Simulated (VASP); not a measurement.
# Molecular dynamics, with input and output: Ta2O5 (part 1 of 5)

- system: Ta2O5 (C2, 7 atoms in the cell)
- method: Kohn-Sham DFT of a periodic cell, LDA, VASP PAW LDA potentials, recommended, no spin polarisation (VASP 6.6.1)

The structure derives from an entry of the Crystallography Open Database.

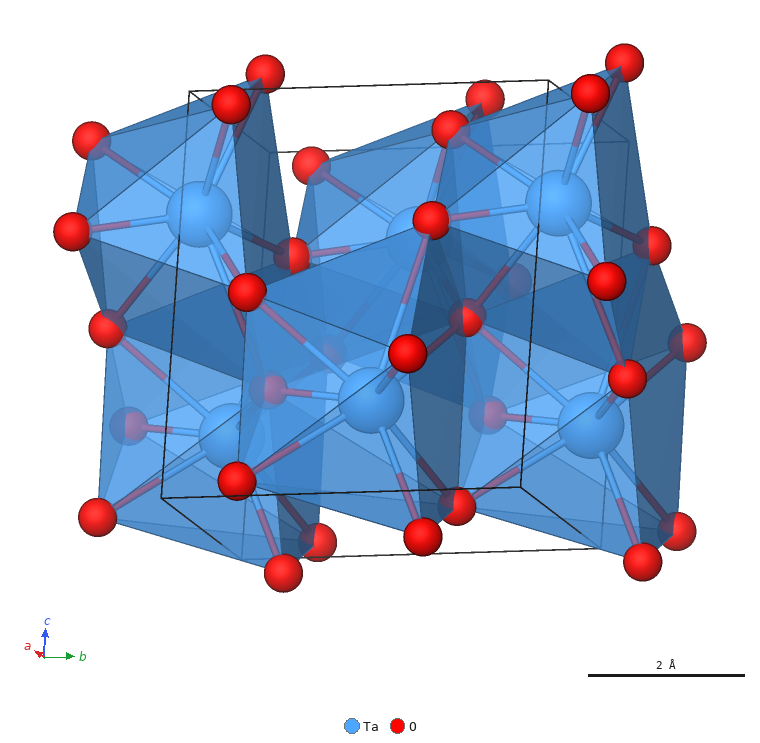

*The starting structure (polyhedral view of the cell 2 times as large as that of the calculation, set on its symmetry axes, seen at an oblique angle; polyhedra are completed across the faces of the cell).*

## INCAR
```
SYSTEM = Ta2O5
ALGO = Normal
EDIFF = 1E-5
ENCUT = 520
GGA = CA
IBRION = 0
ISIF = 2
ISMEAR = 1
ISYM = 0
LASPH = .True.
LCHARG = .False.
LREAL = .False.
LWAVE = .False.
MDALGO = 2
NBANDS = 35
NELM = 100
NELMIN = 4
NSW = 40
POTIM = 1.0
PREC = Accurate
RANDOM_SEED = 723477 0 0
SIGMA = 0.15
SMASS = 0
TEBEG = 2000.0
TEEND = 2000.0
```

## KPOINTS
```
k-points
0
Gamma
  4 4 3
  0 0 0
```

## POSCAR
```
Ta2O5
1.0
    2.6126000000      2.3495500000      0.0000000000
    2.6126000000     -2.3495500000      0.0000000000
    1.8282200000      0.0000000000     -5.5605700000
Ta O
2 5
Direct
    0.2172000000      0.2172000000      0.7304000000
    0.7828000000      0.7828000000      0.2696000000
    0.3530000000      0.0250000000      0.0660000000
    0.9750000000      0.6470000000      0.9340000000
    0.7710000000      0.4090000000      0.6770000000
    0.5910000000      0.2290000000      0.3230000000
    0.2010000000      0.7990000000      0.5000000000
```

Run on 1 thread of AMD EPYC (Zen 5), 450 GiB of memory available, shared host.

Run as:
```bash
cat potpaw_LDA.64/Ta_pv/POTCAR potpaw_LDA.64/O/POTCAR > POTCAR
mpirun -np 1 vasp_std > vasp.out
```

## OSZICAR
```
N       E                     dE             d eps       ncg     rms          rms(c)
DAV:   1     0.458528522916E+03    0.45853E+03   -0.29702E+04  1820   0.155E+03
DAV:   2    -0.510877975674E+02   -0.50962E+03   -0.49014E+03  2165   0.436E+02
DAV:   3    -0.839939034879E+02   -0.32906E+02   -0.32691E+02  2021   0.112E+02
DAV:   4    -0.844327451496E+02   -0.43884E+00   -0.43764E+00  2349   0.135E+01
DAV:   5    -0.844377288794E+02   -0.49837E-02   -0.49807E-02  2194   0.139E+00    0.508E+01
DAV:   6    -0.692970710899E+02    0.15141E+02   -0.66156E+01  2045   0.529E+01    0.180E+01
DAV:   7    -0.687896969546E+02    0.50737E+00   -0.48373E+00  2058   0.132E+01    0.130E+01
DAV:   8    -0.686108223194E+02    0.17887E+00   -0.93879E-01  2221   0.728E+00    0.275E+00
DAV:   9    -0.685602566228E+02    0.50566E-01   -0.16177E-01  2299   0.265E+00    0.878E-01
DAV:  10    -0.685577835802E+02    0.24730E-02   -0.12289E-02  2080   0.747E-01    0.364E-01
DAV:  11    -0.685574994353E+02    0.28414E-03   -0.36745E-03  2105   0.391E-01    0.125E-01
DAV:  12    -0.685573920574E+02    0.10738E-03   -0.54548E-04  1988   0.161E-01    0.215E-02
DAV:  13    -0.685573929080E+02   -0.85063E-06   -0.67009E-05  2099   0.451E-02
      1 T=  2030. E= -.66983339E+02 F= -.68557393E+02 E0= -.68557731E+02  EK= 0.15741E+01 SP= 0.00E+00 SK= 0.00E+00
       N       E                     dE             d eps       ncg     rms          rms(c)
DAV:   1    -0.686765728326E+02   -0.11918E+00   -0.84254E+00  1820   0.166E+01    0.584E-01
DAV:   2    -0.686901638276E+02   -0.13591E-01   -0.16311E-01  2298   0.236E+00    0.304E-01
DAV:   3    -0.686889914308E+02    0.11724E-02   -0.20066E-03  2253   0.315E-01    0.174E-01
DAV:   4    -0.686885909460E+02    0.40048E-03   -0.12934E-03  2218   0.243E-01    0.412E-02
DAV:   5    -0.686886095580E+02   -0.18612E-04   -0.24907E-04  2109   0.923E-02    0.227E-02
DAV:   6    -0.686886080629E+02    0.14951E-05   -0.55572E-06  1126   0.168E-02
      2 T=  2167. E= -.67007106E+02 F= -.68688608E+02 E0= -.68688923E+02  EK= 0.16808E+01 SP= 0.67E-03 SK= 0.23E-04
       N       E                     dE             d eps       ncg     rms          rms(c)
DAV:   1    -0.689164584762E+02   -0.22785E+00   -0.47322E-01  2076   0.565E+00    0.235E-01
DAV:   2    -0.689209044794E+02   -0.44460E-02   -0.45912E-02  1919   0.122E+00    0.175E-01
DAV:   3    -0.689206866292E+02    0.21785E-03   -0.46109E-04  2346   0.135E-01    0.126E-01
DAV:   4    -0.689205835042E+02    0.10313E-03   -0.17835E-04  2007   0.902E-02    0.526E-02
DAV:   5    -0.689205759035E+02    0.76006E-05   -0.81107E-05  2118   0.542E-02
      3 T=  2457. E= -.67009314E+02 F= -.68920576E+02 E0= -.68920824E+02  EK= 0.19057E+01 SP= 0.49E-02 SK= 0.67E-03
       N       E                     dE             d eps       ncg     rms          rms(c)
DAV:   1    -0.692243322064E+02   -0.30375E+00   -0.59070E-02  2406   0.422E+00    0.686E-02
DAV:   2    -0.692254150038E+02   -0.10828E-02   -0.11512E-02  1841   0.664E-01    0.487E-02
DAV:   3    -0.692253929484E+02    0.22055E-04   -0.90349E-05  2330   0.592E-02    0.323E-02
DAV:   4    -0.692253881787E+02    0.47697E-05   -0.13387E-05  1113   0.232E-02
      4 T=  2823. E= -.67012497E+02 F= -.69225388E+02 E0= -.69225598E+02  EK= 0.21896E+01 SP= 0.18E-01 SK= 0.50E-02
       N       E                     dE             d eps       ncg     rms          rms(c)
DAV:   1    -0.695626693893E+02   -0.33728E+00   -0.74268E-02  2308   0.464E+00    0.612E-02
DAV:   2    -0.695640609752E+02   -0.13916E-02   -0.14436E-02  1841   0.750E-01    0.621E-02
DAV:   3    -0.695640416784E+02    0.19297E-04   -0.10130E-04  2346   0.576E-02    0.511E-02
DAV:   4    -0.695640339374E+02    0.77409E-05   -0.12972E-05  1133   0.229E-02
      5 T=  3198. E= -.67015973E+02 F= -.69564034E+02 E0= -.69564242E+02  EK= 0.24803E+01 SP= 0.48E-01 SK= 0.20E-01
       N       E                     dE             d eps       ncg     rms          rms(c)
DAV:   1    -0.698907779148E+02   -0.32674E+00   -0.87587E-02  2323   0.500E+00    0.847E-02
DAV:   2    -0.698924269371E+02   -0.16490E-02   -0.17403E-02  1846   0.825E-01    0.672E-02
DAV:   3    -0.698923964600E+02    0.30477E-04   -0.13294E-04  2351   0.708E-02    0.498E-02
DAV:   4    -0.698923897952E+02    0.66648E-05   -0.20333E-05  1334   0.279E-02
      6 T=  3503. E= -.67018945E+02 F= -.69892390E+02 E0= -.69892605E+02  EK= 0.27168E+01 SP= 0.10E+00 SK= 0.56E-01
       N       E                     dE             d eps       ncg     rms          rms(c)
DAV:   1    -0.701674303011E+02   -0.27503E+00   -0.94645E-02  2256   0.525E+00    0.835E-02
DAV:   2    -0.701692649671E+02   -0.18347E-02   -0.19324E-02  1847   0.870E-01    0.757E-02
DAV:   3    -0.701692289596E+02    0.36007E-04   -0.14575E-04  2349   0.742E-02    0.610E-02
DAV:   4    -0.701692210376E+02    0.79220E-05   -0.21375E-05  1376   0.284E-02
      7 T=  3668. E= -.67020357E+02 F= -.70169221E+02 E0= -.70169444E+02  EK= 0.28444E+01 SP= 0.18E+00 SK= 0.12E+00
       N       E                     dE             d eps       ncg     rms          rms(c)
DAV:   1    -0.703617361405E+02   -0.19251E+00   -0.94683E-02  2293   0.533E+00    0.773E-02
DAV:   2    -0.703634284247E+02   -0.16923E-02   -0.17749E-02  1844   0.850E-01    0.752E-02
DAV:   3    -0.703634067379E+02    0.21687E-04   -0.11864E-04  2402   0.623E-02    0.623E-02
DAV:   4    -0.703634009675E+02    0.57704E-05   -0.10946E-05  1113   0.211E-02
      8 T=  3648. E= -.67019610E+02 F= -.70363401E+02 E0= -.70363632E+02  EK= 0.28291E+01 SP= 0.29E+00 SK= 0.22E+00
       N       E                     dE             d eps       ncg     rms          rms(c)
DAV:   1    -0.704573478523E+02   -0.93941E-01   -0.90858E-02  2332   0.524E+00    0.937E-02
DAV:   2    -0.704587923778E+02   -0.14445E-02   -0.15473E-02  1853   0.806E-01    0.543E-02
DAV:   3    -0.704587713429E+02    0.21035E-04   -0.99071E-05  2357   0.653E-02    0.367E-02
DAV:   4    -0.704587678805E+02    0.34624E-05   -0.17964E-05  1252   0.264E-02
      9 T=  3439. E= -.67016842E+02 F= -.70458768E+02 E0= -.70459007E+02  EK= 0.26669E+01 SP= 0.44E+00 SK= 0.34E+00
       N       E                     dE             d eps       ncg     rms          rms(c)
DAV:   1    -0.704543982049E+02    0.43731E-02   -0.86644E-02  2415   0.502E+00    0.554E-02
DAV:   2    -0.704556251863E+02   -0.12270E-02   -0.12996E-02  1838   0.739E-01    0.573E-02
DAV:   3    -0.704556101797E+02    0.15007E-04   -0.69559E-05  2285   0.506E-02    0.479E-02
DAV:   4    -0.704556032025E+02    0.69772E-05   -0.10541E-05  1102   0.218E-02
     10 T=  3073. E= -.67013096E+02 F= -.70455603E+02 E0= -.70455852E+02  EK= 0.23834E+01 SP= 0.61E+00 SK= 0.45E+00
       N       E                     dE             d eps       ncg     rms          rms(c)
DAV:   1    -0.703676711245E+02    0.87939E-01   -0.80802E-02  2611   0.468E+00    0.546E-02
DAV:   2    -0.703686583764E+02   -0.98725E-03   -0.10503E-02  1841   0.675E-01    0.387E-02
DAV:   3    -0.703686503860E+02    0.79904E-05   -0.47031E-05  2205   0.407E-02    0.274E-02
DAV:   4    -0.703686452386E+02    0.51473E-05   -0.85087E-06  1081   0.197E-02
     11 T=  2609. E= -.67009559E+02 F= -.70368645E+02 E0= -.70368903E+02  EK= 0.20233E+01 SP= 0.81E+00 SK= 0.53E+00
       N       E                     dE             d eps       ncg     rms          rms(c)
DAV:   1    -0.702215548868E+02    0.14710E+00   -0.72514E-02  2325   0.428E+00    0.561E-02
DAV:   2    -0.702225752386E+02   -0.10204E-02   -0.10915E-02  1844   0.671E-01    0.419E-02
DAV:   3    -0.702225644247E+02    0.10814E-04   -0.61138E-05  2359   0.471E-02    0.316E-02
DAV:   4    -0.702225590397E+02    0.53850E-05   -0.81392E-06  1072   0.191E-02
     12 T=  2111. E= -.67006951E+02 F= -.70222559E+02 E0= -.70222826E+02  EK= 0.16370E+01 SP= 0.10E+01 SK= 0.57E+00
       N       E                     dE             d eps       ncg     rms          rms(c)
DAV:   1    -0.700457009051E+02    0.17686E+00   -0.63885E-02  2221   0.383E+00    0.511E-02
DAV:   2    -0.700467249394E+02   -0.10240E-02   -0.10693E-02  1844   0.653E-01    0.515E-02
DAV:   3    -0.700467122547E+02    0.12685E-04   -0.66774E-05  2239   0.449E-02    0.409E-02
DAV:   4    -0.700467058224E+02    0.64322E-05   -0.68700E-06  1045   0.177E-02
     13 T=  1636. E= -.67005606E+02 F= -.70046706E+02 E0= -.70046983E+02  EK= 0.12685E+01 SP= 0.12E+01 SK= 0.55E+00
       N       E                     dE             d eps       ncg     rms          rms(c)
DAV:   1    -0.698695033330E+02    0.17721E+00   -0.51764E-02  2086   0.335E+00    0.553E-02
DAV:   2    -0.698703316604E+02   -0.82833E-03   -0.87796E-03  1835   0.589E-01    0.400E-02
DAV:   3    -0.698703237585E+02    0.79019E-05   -0.64733E-05  2327   0.468E-02    0.279E-02
DAV:   4    -0.698703218219E+02    0.19366E-05   -0.42604E-06  1032   0.139E-02
     14 T=  1225. E= -.67005296E+02 F= -.69870322E+02 E0= -.69870610E+02  EK= 0.94983E+00 SP= 0.14E+01 SK= 0.50E+00
       N       E                     dE             d eps       ncg     rms          rms(c)
DAV:   1    -0.697180712605E+02    0.15225E+00   -0.39299E-02  2071   0.287E+00    0.436E-02
DAV:   2    -0.697187261111E+02   -0.65485E-03   -0.68610E-03  1860   0.507E-01    0.410E-02
DAV:   3    -0.697187158927E+02    0.10218E-04   -0.49466E-05  2085   0.417E-02    0.317E-02
DAV:   4    -0.697187123777E+02    0.35150E-05   -0.60148E-06  1027   0.164E-02
     15 T=   903. E= -.67005634E+02 F= -.69718712E+02 E0= -.69719012E+02  EK= 0.70011E+00 SP= 0.16E+01 SK= 0.41E+00
       N       E                     dE             d eps       ncg     rms          rms(c)
DAV:   1    -0.696106549560E+02    0.10806E+00   -0.27368E-02  2166   0.243E+00    0.332E-02
DAV:   2    -0.696110404677E+02   -0.38551E-03   -0.40047E-03  1838   0.392E-01    0.340E-02
DAV:   3    -0.696110366708E+02    0.37969E-05   -0.26799E-05  1981   0.296E-02    0.271E-02
DAV:   4    -0.696110346775E+02    0.19933E-05   -0.35484E-06  1021   0.130E-02
     16 T=   680. E= -.67006306E+02 F= -.69611035E+02 E0= -.69611347E+02  EK= 0.52750E+00 SP= 0.18E+01 SK= 0.31E+00
       N       E                     dE             d eps       ncg     rms          rms(c)
DAV:   1    -0.695590118724E+02    0.52025E-01   -0.19835E-02  2265   0.214E+00    0.332E-02
DAV:   2    -0.695592592100E+02   -0.24734E-03   -0.26363E-03  1841   0.315E-01    0.214E-02
DAV:   3    -0.695592553500E+02    0.38600E-05   -0.17299E-05  1656   0.286E-02    0.151E-02
DAV:   4    -0.695592545634E+02    0.78660E-06   -0.49893E-06  1003   0.140E-02
     17 T=   558. E= -.67007061E+02 F= -.69559255E+02 E0= -.69559580E+02  EK= 0.43250E+00 SP= 0.19E+01 SK= 0.21E+00
       N       E                     dE             d eps       ncg     rms          rms(c)
DAV:   1    -0.695678470153E+02   -0.85917E-02   -0.16827E-02  2215   0.204E+00    0.204E-02
DAV:   2    -0.695680262772E+02   -0.17926E-03   -0.18765E-03  1832   0.261E-01    0.269E-02
DAV:   3    -0.695680229959E+02    0.32814E-05   -0.10383E-05  1415   0.211E-02    0.230E-02
DAV:   4    -0.695680202771E+02    0.27188E-05   -0.62543E-06   991   0.169E-02
     18 T=   529. E= -.67007776E+02 F= -.69568020E+02 E0= -.69568358E+02  EK= 0.41057E+00 SP= 0.20E+01 SK= 0.13E+00
       N       E                     dE             d eps       ncg     rms          rms(c)
DAV:   1    -0.696351607405E+02   -0.67138E-01   -0.18477E-02  2259   0.212E+00    0.199E-02
DAV:   2    -0.696352933763E+02   -0.13264E-03   -0.14336E-03  1835   0.236E-01    0.185E-02
DAV:   3    -0.696352904494E+02    0.29270E-05   -0.74076E-06  1316   0.211E-02    0.143E-02
DAV:   4    -0.696352893867E+02    0.10627E-05   -0.52161E-06   961   0.145E-02
     19 T=   585. E= -.67008410E+02 F= -.69635289E+02 E0= -.69635640E+02  EK= 0.45398E+00 SP= 0.21E+01 SK= 0.66E-01
       N       E                     dE             d eps       ncg     rms          rms(c)
DAV:   1    -0.697532037338E+02   -0.11791E+00   -0.24227E-02  2214   0.235E+00    0.203E-02
DAV:   2    -0.697533631703E+02   -0.15944E-03   -0.17190E-03  1829   0.254E-01    0.270E-02
DAV:   3    -0.697533592279E+02    0.39424E-05   -0.10538E-05  1466   0.222E-02    0.228E-02
DAV:   4    -0.697533572358E+02    0.19921E-05   -0.55766E-06   967   0.147E-02
     20 T=   713. E= -.67008982E+02 F= -.69753357E+02 E0= -.69753718E+02  EK= 0.55288E+00 SP= 0.22E+01 SK= 0.26E-01
       N       E                     dE             d eps       ncg     rms          rms(c)
DAV:   1    -0.699098798809E+02   -0.15652E+00   -0.32348E-02  2026   0.265E+00    0.279E-02
DAV:   2    -0.699100528646E+02   -0.17298E-03   -0.19102E-03  1838   0.274E-01    0.252E-02
DAV:   3    -0.699100497162E+02    0.31484E-05   -0.13121E-05  1516   0.237E-02    0.203E-02
DAV:   4    -0.699100488985E+02    0.81767E-06   -0.38748E-06   973   0.121E-02
     21 T=   897. E= -.67009541E+02 F= -.69910049E+02 E0= -.69910417E+02  EK= 0.69562E+00 SP= 0.22E+01 SK= 0.63E-02
       N       E                     dE             d eps       ncg     rms          rms(c)
DAV:   1    -0.700897834713E+02   -0.17973E+00   -0.41676E-02  2224   0.299E+00    0.328E-02
DAV:   2    -0.700900209483E+02   -0.23748E-03   -0.26209E-03  1832   0.317E-01    0.314E-02
DAV:   3    -0.700900154312E+02    0.55171E-05   -0.20133E-05  1717   0.293E-02    0.261E-02
DAV:   4    -0.700900139801E+02    0.14512E-05   -0.50286E-06   970   0.140E-02
     22 T=  1120. E= -.67010154E+02 F= -.70090014E+02 E0= -.70090386E+02  EK= 0.86868E+00 SP= 0.22E+01 SK= 0.12E-03
       N       E                     dE             d eps       ncg     rms          rms(c)
DAV:   1    -0.702757628463E+02   -0.18575E+00   -0.50083E-02  2303   0.333E+00    0.327E-02
DAV:   2    -0.702760425667E+02   -0.27972E-03   -0.30655E-03  1832   0.347E-01    0.364E-02
DAV:   3    -0.702760381574E+02    0.44093E-05   -0.22030E-05  1783   0.267E-02    0.308E-02
DAV:   4    -0.702760369064E+02    0.12510E-05   -0.25031E-06   985   0.103E-02
     23 T=  1362. E= -.67010872E+02 F= -.70276037E+02 E0= -.70276408E+02  EK= 0.10566E+01 SP= 0.22E+01 SK= 0.17E-02
       N       E                     dE             d eps       ncg     rms          rms(c)
DAV:   1    -0.704501147225E+02   -0.17408E+00   -0.55975E-02  2327   0.363E+00    0.491E-02
DAV:   2    -0.704504437578E+02   -0.32904E-03   -0.36578E-03  1826   0.382E-01    0.309E-02
DAV:   3    -0.704504372168E+02    0.65410E-05   -0.28613E-05  1920   0.337E-02    0.223E-02
DAV:   4    -0.704504362019E+02    0.10148E-05   -0.46821E-06   982   0.138E-02
     24 T=  1602. E= -.67011679E+02 F= -.70450436E+02 E0= -.70450802E+02  EK= 0.12424E+01 SP= 0.22E+01 SK= 0.59E-02
       N       E                     dE             d eps       ncg     rms          rms(c)
DAV:   1    -0.705962907742E+02   -0.14585E+00   -0.59248E-02  2423   0.389E+00    0.321E-02
DAV:   2    -0.705966810036E+02   -0.39023E-03   -0.42527E-03  1829   0.409E-01    0.421E-02
DAV:   3    -0.705966730960E+02    0.79076E-05   -0.27083E-05  1855   0.298E-02    0.368E-02
DAV:   4    -0.705966705881E+02    0.25079E-05   -0.35503E-06   961   0.120E-02
     25 T=  1816. E= -.67012516E+02 F= -.70596671E+02 E0= -.70597028E+02  EK= 0.14084E+01 SP= 0.22E+01 SK= 0.92E-02
       N       E                     dE             d eps       ncg     rms          rms(c)
```

Time and hardware: the LDA dynamics run behind this (7 atoms in its input) needed 7.3 min of wall time on one MPI rank of AMD EPYC 9R45 (Zen 5). The machine was shared with other jobs, which can slow a run.
